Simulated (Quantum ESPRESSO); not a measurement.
# Counting the atoms in a cell of Ge

Ge (space group Fd3̄m, No. 227); a = 5.755 Å. Cell and atoms were relaxed with PBE in Quantum ESPRESSO.

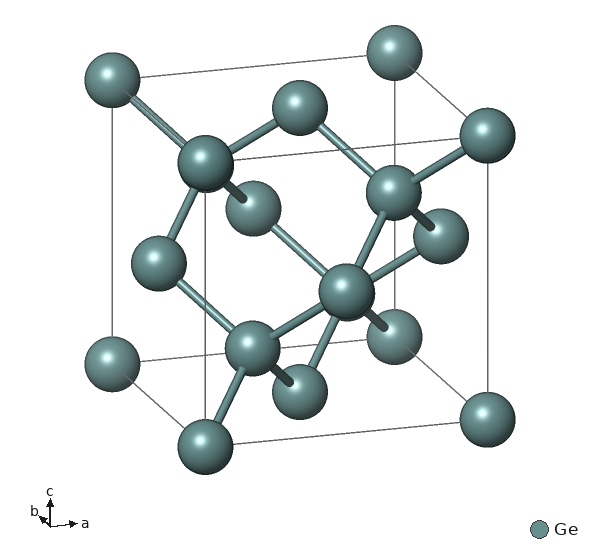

An atom on a face belongs half to this cell, one on an edge a quarter and one at a corner an eighth, since the neighbouring cells share it. That gives:

```
element        place  drawn  share of each  atoms
     Ge  at a corner      8            1/8      1
     Ge    on a face      6            1/2      3
     Ge       inside      4              1      4
```

So the cell holds 8 Ge.

Its volume is 190.63 Å³ and the atoms in it weigh 581.04 u, so the density is 581.04 × 1.6605 / 190.63 = 5.06 g/cm³.

The run (Quantum ESPRESSO's pw.x, cell relaxation, PBE, Ge, 2 atoms, k-mesh 7×7×7, cutoff 612.3 eV) took 18 s on 4 MPI ranks of Arm Neoverse V1, shared host.

[This study's Quantum ESPRESSO runs used version 7.5.]
